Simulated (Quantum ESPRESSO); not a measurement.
# Angle-resolved view of the (001) face of hcp Mg (6-atom slab), part 3 of 3

How far below the vacuum do the levels of the (001) face of hcp Mg (6-atom slab) lie, and where along the normal do they sit?

What experiments report for this system:
- Work function, clean Mg(0001) work function: 3.84 eV (clean Mg surface, quoted literature value; literature value quoted for comparison; surface orientation of the measured sample not stated explicitly). Quoted in “O adsorption and incipient oxidation of the Mg(0001) surface”, 2003, arxiv:cond-mat/0307038.
- Relaxation, expansion of first interlayer distance relative to bulk spacing: 1.7 % (clean Mg(0001), quoted literature value; literature value quoted for comparison; temperature not stated). Quoted in “O adsorption and incipient oxidation of the Mg(0001) surface”, 2003, arxiv:cond-mat/0307038.

Quantum ESPRESSO 7.5; DFT, PBEsol, plane waves, ultrasoft GBRV pseudopotentials, scalar-relativistic.

So far, work function, upper face (eV): step 4 (planar potential and vacuum level) 3.77.

## 5. Bands by layer

The bands are solved at chosen points on the fixed potential, and their plane-wave coefficients give each state's share by layer.

The input, bands.in:

```
&control
  calculation = 'bands'
  prefix = 'pes'
  outdir = './tmp'
  pseudo_dir = './pp'
  verbosity = 'high'
/
&system
  ibrav = 0
  nat = 6
  ntyp = 1
  ecutwfc = 40.0
  ecutrho = 200.0
  occupations = 'smearing'
  nbnd = 39
  smearing = 'fd'
  degauss = 0.00367
/
&electrons
  conv_thr = 3.6e-08
  mixing_beta = 0.3
  electron_maxstep = 120
  mixing_mode = 'local-TF'
  diago_full_acc = .true.
/
ATOMIC_SPECIES
Mg 24.3050 mg_pbesol_v1.4.uspp.F.UPF
CELL_PARAMETERS angstrom
 3.208999910 0.000000000 0.000000000
 1.604499960 2.779074150 0.000000000
 0.000000000 0.000000000 27.028539840
ATOMIC_POSITIONS crystal
Mg 0.000000000 0.000000000 0.738634010
Mg 0.666666670 0.666666670 0.642248230
Mg 0.000000000 0.000000000 0.548202900
Mg 0.666666670 0.666666670 0.451797100
Mg 0.000000000 0.000000000 0.357751770
Mg 0.666666670 0.666666670 0.261365990
K_POINTS crystal
48
 -0.33333333 0.33333333 0.00000000 1
 -0.36666667 0.31666667 0.00000000 1
 -0.40000000 0.30000000 0.00000000 1
 -0.43333333 0.28333333 0.00000000 1
 -0.46666667 0.26666667 0.00000000 1
 0.50000000 0.25000000 0.00000000 1
 ! [... 40 more points ...]
 -0.36666667 0.26666667 0.00000000 1
 -0.35000000 0.30000000 0.00000000 1
```

Started as:

```
OMP_NUM_THREADS=1 mpirun -n 4 pw.x -nk 4 -in bands.in > bands.out
```

The log of the run:

```text
[banner, memory and clock lines left out]
Program PWSCF v.7.5 starts

          URL

     Atomic positions and unit cell read from directory:
     ./tmp/pes.save/

     Message from routine setup:
     using ibrav=0 with symmetry is DISCOURAGED, use correct ibrav instead

     G-vector sticks info

     bravais-lattice index     =            0
     lattice parameter (alat)  =       6.0641  a.u.
     unit-cell volume          =    1626.6309 (a.u.)^3
     number of atoms/cell      =            6
     number of atomic types    =            1
     number of electrons       =        60.00
     number of Kohn-Sham states=           39
     kinetic-energy cutoff     =      40.0000  Ry
     charge density cutoff     =     200.0000  Ry
     Exchange-correlation= SLA  PW   PSX  PSC
                           (   1   4  10   8   0   0   0)

     celldm(1)=   6.064131  celldm(2)=   0.000000  celldm(3)=   0.000000
     celldm(4)=   0.000000  celldm(5)=   0.000000  celldm(6)=   0.000000

     crystal axes: (cart. coord. in units of alat)
               a(1) = (   1.000000   0.000000   0.000000 )
               a(2) = (   0.500000   0.866025   0.000000 )
               a(3) = (   0.000000   0.000000   8.422730 )

     reciprocal axes: (cart. coord. in units 2 pi/alat)
               b(1) = (  1.000000 -0.577351  0.000000 )
               b(2) = (  0.000000  1.154701  0.000000 )
               b(3) = (  0.000000  0.000000  0.118726 )

     PseudoPot. # 1 for Mg read from file:
     ./pp/mg_pbesol_v1.4.uspp.F.UPF
     Pseudo is Ultrasoft, Zval = 10.0
     Generated by new atomic code, or converted to UPF format
     Using radial grid of  821 points,  7 beta functions with:
                l(1) =   0
                l(2) =   0
                l(3) =   0
                l(4) =   1
                l(5) =   1
                l(6) =   2
                l(7) =   2
     Q(r) pseudized with  8 coefficients,  rinner =    1.200   1.200   1.200
                                                       1.200   1.200

     atomic species   valence    mass     pseudopotential
     Mg               10.00    24.30500     Mg( 1.00)

     12 Sym. Ops., with inversion, found ( 6 have fractional translation)

                                    s                        frac. trans.

      isym =  1     identity

 cryst.   s( 1) = (     1          0          0      )
                  (     0          1          0      )
                  (     0          0          1      )

 cart.    s( 1) = (  1.0000000 -0.0000000  0.0000000 )
                  (  0.0000000  1.0000000  0.0000000 )
                  (  0.0000000  0.0000000  1.0000000 )

      isym =  2     180 deg rotation - cart. axis [1,0,0]

 cryst.   s( 2) = (     1          0          0      )    f =(  0.3333333 )
                  (     1         -1          0      )       (  0.3333333 )
                  (     0          0         -1      )       (  0.0000000 )

 cart.    s( 2) = (  1.0000000 -0.0000000  0.0000000 )    f =(  0.5000000 )
                  (  0.0000000 -1.0000000  0.0000000 )       (  0.2886750 )
                  (  0.0000000  0.0000000 -1.0000000 )       (  0.0000000 )

      isym =  3     120 deg rotation - cryst. axis [0,0,1]

 cryst.   s( 3) = (    -1          1          0      )
                  (    -1          0          0      )
                  (     0          0          1      )

 cart.    s( 3) = ( -0.5000000 -0.8660258  0.0000000 )
                  (  0.8660250 -0.5000000  0.0000000 )
                  (  0.0000000  0.0000000  1.0000000 )

      isym =  4     120 deg rotation - cryst. axis [0,0,-1]

 cryst.   s( 4) = (     0         -1          0      )
                  (     1         -1          0      )
                  (     0          0          1      )

 cart.    s( 4) = ( -0.5000000  0.8660258  0.0000000 )
                  ( -0.8660250 -0.5000000  0.0000000 )
                  (  0.0000000  0.0000000  1.0000000 )

      isym =  5     180 deg rotation - cryst. axis [0,1,0]

 cryst.   s( 5) = (     0         -1          0      )    f =(  0.3333333 )
                  (    -1          0          0      )       (  0.3333333 )
                  (     0          0         -1      )       (  0.0000000 )

 cart.    s( 5) = ( -0.5000000 -0.8660258  0.0000000 )    f =(  0.5000000 )
                  ( -0.8660250  0.5000000  0.0000000 )       (  0.2886750 )
                  (  0.0000000  0.0000000 -1.0000000 )       (  0.0000000 )

      isym =  6     180 deg rotation - cryst. axis [1,1,0]

 cryst.   s( 6) = (    -1          1          0      )    f =(  0.3333333 )
                  (     0          1          0      )       (  0.3333333 )
                  (     0          0         -1      )       (  0.0000000 )

 cart.    s( 6) = ( -0.5000000  0.8660258  0.0000000 )    f =(  0.5000000 )
                  (  0.8660250  0.5000000  0.0000000 )       (  0.2886750 )
                  (  0.0000000  0.0000000 -1.0000000 )       (  0.0000000 )

      isym =  7     inversion

 cryst.   s( 7) = (    -1          0          0      )    f =(  0.3333333 )
                  (     0         -1          0      )       (  0.3333333 )
                  (     0          0         -1      )       (  0.0000000 )

 cart.    s( 7) = ( -1.0000000  0.0000000  0.0000000 )    f =(  0.5000000 )
                  (  0.0000000 -1.0000000  0.0000000 )       (  0.2886750 )
                  (  0.0000000  0.0000000 -1.0000000 )       (  0.0000000 )

      isym =  8     inv. 180 deg rotation - cart. axis [1,0,0]

 cryst.   s( 8) = (    -1          0          0      )
                  (    -1          1          0      )
                  (     0          0          1      )

 cart.    s( 8) = ( -1.0000000  0.0000000  0.0000000 )
                  (  0.0000000  1.0000000  0.0000000 )
                  (  0.0000000  0.0000000  1.0000000 )

      isym =  9     inv. 120 deg rotation - cryst. axis [0,0,1]

 cryst.   s( 9) = (     1         -1          0      )    f =(  0.3333333 )
                  (     1          0          0      )       (  0.3333333 )
                  (     0          0         -1      )       (  0.0000000 )

 cart.    s( 9) = (  0.5000000  0.8660258  0.0000000 )    f =(  0.5000000 )
                  ( -0.8660250  0.5000000  0.0000000 )       (  0.2886750 )
                  (  0.0000000  0.0000000 -1.0000000 )       (  0.0000000 )

      isym = 10     inv. 120 deg rotation - cryst. axis [0,0,-1]

 cryst.   s(10) = (     0          1          0      )    f =(  0.3333333 )
                  (    -1          1          0      )       (  0.3333333 )
                  (     0          0         -1      )       (  0.0000000 )

[...]
Starting wfcs are   30 randomized atomic wfcs +    9 random wfcs

     Band Structure Calculation
     Davidson diagonalization with overlap

     Computing kpt #:     1  of    12 on this pool

     Computing kpt #:     2  of    12 on this pool

     Computing kpt #:     3  of    12 on this pool

     Computing kpt #:     4  of    12 on this pool

     Computing kpt #:     5  of    12 on this pool

     Computing kpt #:     6  of    12 on this pool

     Computing kpt #:     7  of    12 on this pool

     Computing kpt #:     8  of    12 on this pool

     Computing kpt #:     9  of    12 on this pool

     Computing kpt #:    10  of    12 on this pool

     Computing kpt #:    11  of    12 on this pool

     Computing kpt #:    12  of    12 on this pool

     ethr =  6.00E-11,  avg # of iterations = 35.5

     End of band structure calculation

          k =-0.3333 0.5774 0.0000 (  7026 PWs)   bands (ev):

   -74.3925 -74.3925 -74.1455 -74.1455 -74.1306 -74.1306 -41.3731 -41.3731
   -41.3451 -41.3451 -41.3450 -41.3450 -41.1165 -41.1165 -41.1156 -41.1112
   -41.1063 -41.1063 -41.0954 -41.0953 -41.0940 -41.0940 -41.0929 -41.0929
     1.0069   1.0198   1.0198   1.3533   1.3533   1.3694   1.9055   1.9055
     1.9867   2.7585   3.3816   3.3816   3.8248   4.3351   4.3351

          k =-0.3667 0.5774 0.0000 (  7034 PWs)   bands (ev):

   -74.3925 -74.3925 -74.1456 -74.1455 -74.1306 -74.1306 -41.3731 -41.3731
   -41.3461 -41.3461 -41.3439 -41.3439 -41.1171 -41.1168 -41.1149 -41.1109
   -41.1067 -41.1060 -41.0957 -41.0955 -41.0939 -41.0938 -41.0928 -41.0926
     0.4317   0.7962   1.3211   1.3268   1.3672   1.6738   1.6935   1.9411
     2.2695   2.6942   3.4538   3.5111   3.6461   4.3796   4.6291

          k =-0.4000 0.5774 0.0000 (  7024 PWs)   bands (ev):

   -74.3925 -74.3925 -74.1456 -74.1455 -74.1306 -74.1306 -41.3732 -41.3732
   -41.3469 -41.3469 -41.3427 -41.3427 -41.1178 -41.1173 -41.1138 -41.1101
   -41.1072 -41.1057 -41.0962 -41.0957 -41.0938 -41.0936 -41.0920 -41.0920
    -0.1301   0.2439   0.8656   1.5361   1.6766   1.7025   1.9059   2.0379
     2.6105   2.8533   3.1185   3.7370   3.9382   4.3650   4.6439

          k =-0.4333 0.5774 0.0000 (  7020 PWs)   bands (ev):

   -74.3925 -74.3925 -74.1457 -74.1454 -74.1307 -74.1307 -41.3733 -41.3733
   -41.3474 -41.3474 -41.3415 -41.3415 -41.1182 -41.1177 -41.1127 -41.1091
   -41.1076 -41.1055 -41.0966 -41.0957 -41.0939 -41.0933 -41.0912 -41.0910
    -0.6670  -0.2877   0.3503   1.1244   1.9402   1.9750   2.0596   2.4097
     2.9062   3.0071   3.1709   3.8532   4.1521   4.2946   4.6545

          k =-0.4667 0.5774 0.0000 (  7010 PWs)   bands (ev):

[...]
3.0969   3.3947   3.4954   3.5794   4.2269   4.5092   4.6908

          k = 0.5000-0.0000 0.0000 (  6982 PWs)   bands (ev):

[...]
3.4065   3.4220   3.7750   3.8544   3.9755   4.9134   5.1124

          k = 0.4667-0.0000 0.0000 (  6986 PWs)   bands (ev):

[...]
3.5825   3.7201   3.9009   4.2912   4.4251   5.2410   5.4672

          k = 0.4333 0.0000 0.0000 (  6950 PWs)   bands (ev):

[...]
3.8682   4.2141   4.3214   4.7791   4.8918   5.1207   5.8152

          k = 0.4000-0.0000 0.0000 (  6942 PWs)   bands (ev):

[...]
4.3950   4.7225   4.7386   5.1380   5.2909   5.4217   5.9956

          k = 0.3667-0.0000 0.0000 (  6946 PWs)   bands (ev):

[...]
4.9506   4.9541   5.2920   5.4796   5.8062   5.8976   6.0255

          k = 0.3333 0.0000 0.0000 (  6914 PWs)   bands (ev):

[...]
4.8939   5.5363   5.8721   5.9298   6.1201   6.2371   6.4095

          k = 0.3000-0.0000 0.0000 (  6910 PWs)   bands (ev):

[...]
4.6998   5.8853   6.1484   6.2938   6.4828   6.5586   6.8785

          k = 0.2667-0.0000 0.0000 (  6928 PWs)   bands (ev):

[...]
4.4820   5.6728   6.0731   6.7919   7.1072   7.1497   7.3122

          k = 0.2333 0.0000 0.0000 (  6920 PWs)   bands (ev):

[...]
4.2738   5.4625   5.8505   7.1462   7.2246   7.4621   7.7780

          k = 0.2000-0.0000 0.0000 (  6930 PWs)   bands (ev):

[...]
4.0863   5.2723   5.6509   6.9869   7.0629   8.1533   8.4468

          k = 0.1667-0.0000 0.0000 (  6930 PWs)   bands (ev):

[...]
3.9243   5.1079   5.4797   6.8366   6.9098   8.8526   8.9495

          k = 0.1333 0.0000 0.0000 (  6916 PWs)   bands (ev):

[...]
k = 0.1000-0.0000 0.0000 (  6899 PWs)   bands (ev):

[...]
k = 0.0667-0.0000 0.0000 (  6897 PWs)   bands (ev):

[...]
k = 0.0333 0.0000 0.0000 (  6869 PWs)   bands (ev):

[...]
k = 0.0000 0.0000 0.0000 (  6835 PWs)   bands (ev):

[...]
k = 0.0278-0.0160 0.0000 (  6871 PWs)   bands (ev):

[...]
k = 0.0556-0.0321 0.0000 (  6893 PWs)   bands (ev):

[...]
k = 0.0833-0.0481 0.0000 (  6911 PWs)   bands (ev):

[...]
k = 0.1111-0.0642 0.0000 (  6885 PWs)   bands (ev):

[...]
k = 0.1389-0.0802 0.0000 (  6909 PWs)   bands (ev):

[...]
k = 0.1667-0.0962 0.0000 (  6923 PWs)   bands (ev):

[...]
k = 0.3056-0.1764 0.0000 (  6946 PWs)   bands (ev):

[...]
k = 0.3333-0.1925 0.0000 (  6962 PWs)   bands (ev):

[...]
k = 0.3611-0.2085 0.0000 (  6956 PWs)   bands (ev):

[...]
k = 0.3889-0.2245 0.0000 (  6960 PWs)   bands (ev):

[...]
k = 0.4167-0.2406 0.0000 (  6962 PWs)   bands (ev):

[...]
k = 0.4444-0.2566 0.0000 (  6974 PWs)   bands (ev):

[...]
k = 0.4722-0.2726 0.0000 (  6962 PWs)   bands (ev):

[...]
k = 0.5000-0.2887 0.0000 (  6976 PWs)   bands (ev):

[...]
k =-0.4833 0.3175 0.0000 (  6958 PWs)   bands (ev):

[...]
k =-0.4667 0.3464 0.0000 (  6960 PWs)   bands (ev):

[...]
2.5413   2.6605   3.8389   4.0158   4.8478   5.1021   6.3146

          k =-0.4500 0.3753 0.0000 (  6966 PWs)   bands (ev):

[...]
2.6169   2.7267   3.9127   4.0457   4.9157   5.1767   5.8972

          k =-0.4333 0.4041 0.0000 (  6966 PWs)   bands (ev):

[...]
2.7224   2.8141   4.0154   4.0394   4.9973   5.2756   5.3954

          k =-0.4167 0.4330 0.0000 (  6974 PWs)   bands (ev):

[...]
2.8576   2.9111   3.8778   4.1461   4.9019   5.0047   5.2819

          k =-0.4000 0.4619 0.0000 (  7000 PWs)   bands (ev):

[...]
2.9811   3.0215   3.4507   4.2954   4.3762   4.8059   5.0286

          k =-0.3833 0.4907 0.0000 (  7008 PWs)   bands (ev):

[...]
2.8770   2.8981   3.2129   3.9675   4.2348   4.4833   5.0034

          k =-0.3667 0.5196 0.0000 (  7006 PWs)   bands (ev):

   -74.3925 -74.3925 -74.1456 -74.1455 -74.1306 -74.1306 -41.3732 -41.3732
   -41.3472 -41.3472 -41.3425 -41.3425 -41.1184 -41.1172 -41.1136 -41.1100
   -41.1072 -41.1058 -41.0963 -41.0960 -41.0938 -41.0935 -41.0919 -41.0919
     0.4661   0.4853   0.8221   0.8482   1.4114   1.4314   2.2030   2.3865
     2.3960   2.5255   3.4246   3.6821   3.9074   4.3456   4.7187

          k =-0.3500 0.5485 0.0000 (  7012 PWs)   bands (ev):

   -74.3925 -74.3925 -74.1456 -74.1455 -74.1306 -74.1306 -41.3731 -41.3731
   -41.3462 -41.3462 -41.3438 -41.3438 -41.1173 -41.1166 -41.1148 -41.1109
   -41.1067 -41.1060 -41.0956 -41.0956 -41.0938 -41.0938 -41.0927 -41.0926
     0.7236   0.7403   1.0782   1.0938   1.6047   1.6365   1.6820   1.9918
     2.2988   2.6289   3.3423   3.6665   3.7498   4.1009   4.7968

     XML data file, pseudopotentials, collected wavefunctions

                                        0.00s GPU  (     467 calls)
```

Wall time 35 s (4 MPI ranks of Arm Neoverse V2, shared host).

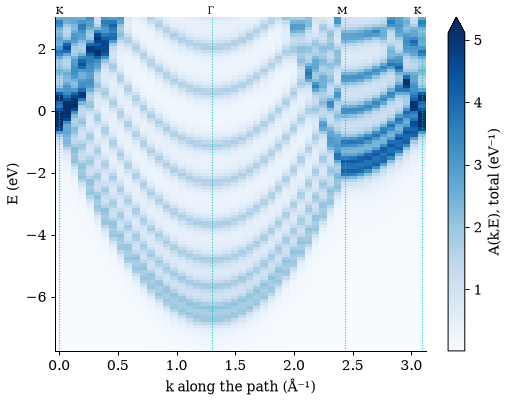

A(k,E), total over k along the path and E. Zero: Fermi level.

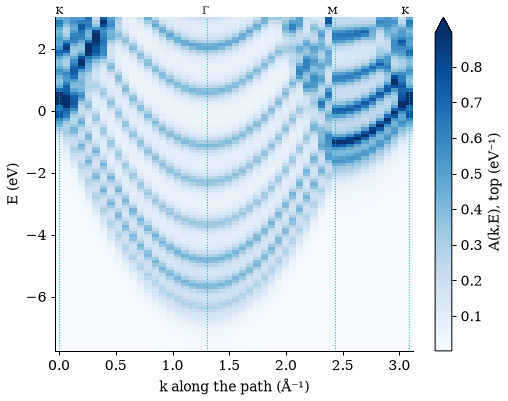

A(k,E), top over k along the path and E. Zero: Fermi level.

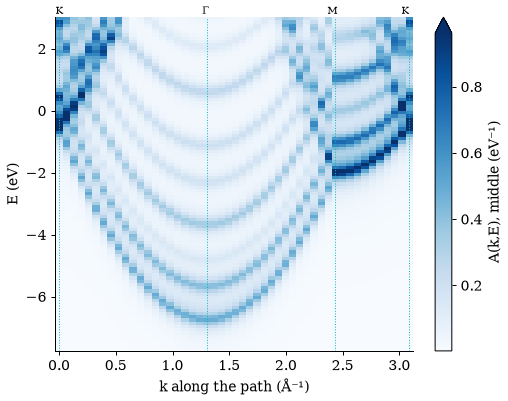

A(k,E), middle over k along the path and E. Zero: Fermi level.

Peaks of A(k,E) at the labelled points: for each region the eleven nearest the zero at most, each over 6 % of that point's highest, and the highest may be left out; weight and spread sum the levels within three half widths or 0.3 eV, so near peaks share levels. Peaks of the spectral function, the first 40 of 60 rows:

```tsv
point	weight on	E (eV)	A (1/eV)	weight near the peak	rms spread of levels (eV)
K	total	-0.44	6.341	6	0.172
K	total	-0.16	6.617	8	0.345
K	total	0.42	5.539	6	0.288
K	total	1.26	2.415	1	0
K	total	1.9	3.901	3	0.209
K	total	2.32	2.721	5	0.427
K	total	2.84	3.627	3	0.241
K	top	-0.12	0.789	1.1	0.331
K	top	0.42	1.436	1.217	0.261
K	top	1.26	0.565	0.252	0
K	top	1.9	0.722	0.563	0.213
K	top	2.32	0.53	0.922	0.421
K	top	2.84	0.658	0.562	0.245
K	middle	-0.48	1.53	1.062	0.126
K	middle	0.44	0.945	0.716	0.254
K	middle	1.26	0.26	0.078	0
K	middle	1.9	0.56	0.463	0.218
K	middle	2.34	0.503	0.956	0.414
K	middle	2.84	0.859	0.684	0.229
Γ	total	-6.72	2.008	2	0.2
Γ	total	-6.36	2.089	2	0.2
Γ	total	-5.68	1.883	1	0
Γ	total	-4.82	1.786	1	0
Γ	total	-3.68	1.719	1	0
Γ	total	-2.32	1.704	1	0
Γ	total	-1.12	1.69	1	0
Γ	total	0.6	1.675	1	0
Γ	total	2.06	1.707	1	0
Γ	top	-6.34	0.286	0.191	0.171
Γ	top	-5.68	0.418	0.233	0
Γ	top	-4.82	0.425	0.243	0
Γ	top	-3.68	0.349	0.202	0
Γ	top	-2.32	0.372	0.218	0
Γ	top	-1.12	0.398	0.236	0
Γ	top	0.6	0.414	0.247	0
Γ	top	2.06	0.476	0.283	0
Γ	middle	-6.74	0.498	0.32	0.102
Γ	middle	-5.68	0.432	0.253	0
Γ	middle	-4.82	0.149	0.069	0
Γ	middle	-3.68	0.352	0.212	0
```

States with weight above 0.08 nearest the zero at K of the zone, within the window kept, -6.7 to 3.0 eV (levels that the program groups as degenerate share a row):

```tsv
E (eV)	weight, total	weight, top	weight, middle
-0.49	1.00	0.05	0.29
-0.47	2.00	0.08	0.59
-0.14	2.00	0.21	0.15
-0.12	1.00	0.15	0.03
0.41	2.00	0.62	0.30
0.49	1.00	0.24	0.24
1.26	1.00	0.25	0.08
1.89	2.00	0.36	0.27
2.33	1.00	0.20	0.19
2.84	2.00	0.36	0.49
```

States with weight above 0.08 nearest the zero at Γ of the zone, within the window kept, -6.7 to 3.0 eV (levels that the program groups as degenerate share a row):

```tsv
E (eV)	weight, total	weight, top	weight, middle
-6.75	1.00	0.05	0.30
-6.35	1.00	0.14	0.02
-5.67	1.00	0.23	0.25
-4.82	1.00	0.24	0.07
-3.67	1.00	0.20	0.21
-2.31	1.00	0.22	0.11
-1.12	1.00	0.24	0.12
0.60	1.00	0.25	0.16
2.05	1.00	0.28	0.07
```

States with weight above 0.08 nearest the zero at M of the zone, within the window kept, -6.7 to 3.0 eV (levels that the program groups as degenerate share a row):

```tsv
E (eV)	weight, total	weight, top	weight, middle
-2.00	1.00	0.04	0.30
-1.99	1.00	0.04	0.30
-1.64	1.00	0.14	0.04
-1.61	1.00	0.13	0.04
-1.04	1.00	0.26	0.21
-0.99	1.00	0.25	0.22
-0.05	1.00	0.23	0.10
0.04	1.00	0.22	0.09
0.99	1.00	0.20	0.21
1.11	1.00	0.19	0.23
```

## 6. Outcome

| Quantity | Value |
| --- | --- |
| work function | 3.77 eV |

The Fermi level of the (001) face of hcp Mg (6-atom slab) lies 3.77 eV below the vacuum. No level with weight over 0.3 between −3.0 and 3.0 eV at the labelled points has over 36 % of its weight in the top region and under 6 % in the middle, the test used here for a surface state; levels near these limits can still be surface states of a thicker slab. Against experiment, the work function is 3.77 eV here and 3.84 eV measured (quoted in “O adsorption and incipient oxidation of the Mg(0001) surface”, 2003, arxiv:cond-mat/0307038), 0.07 eV lower in the calculation. Small or evenly spaced maxima in the DOS and spectra can be ripples of the k-mesh or the slab's few quantum-well levels. The slab's own atoms span 12.9 Å, so bulk bands appear as a few quantum-well levels, and states of the two faces can mix.

[Logs are printed without paths, hosts, clocks, repeated set-up lines and the standing remarks that a program may print on its own settings, such as how far it seeks lower states.]

[Hosts, paths, dates, database ids (printed as entryN), source tags and the programs' standing remarks are cut or masked in the printed files.]

[Maps of the electrostatic potential energy from the unnamed code leave out the sawtooth potential of an applied field or a dipole correction, so their vacuum need not be flat; work functions include it.]
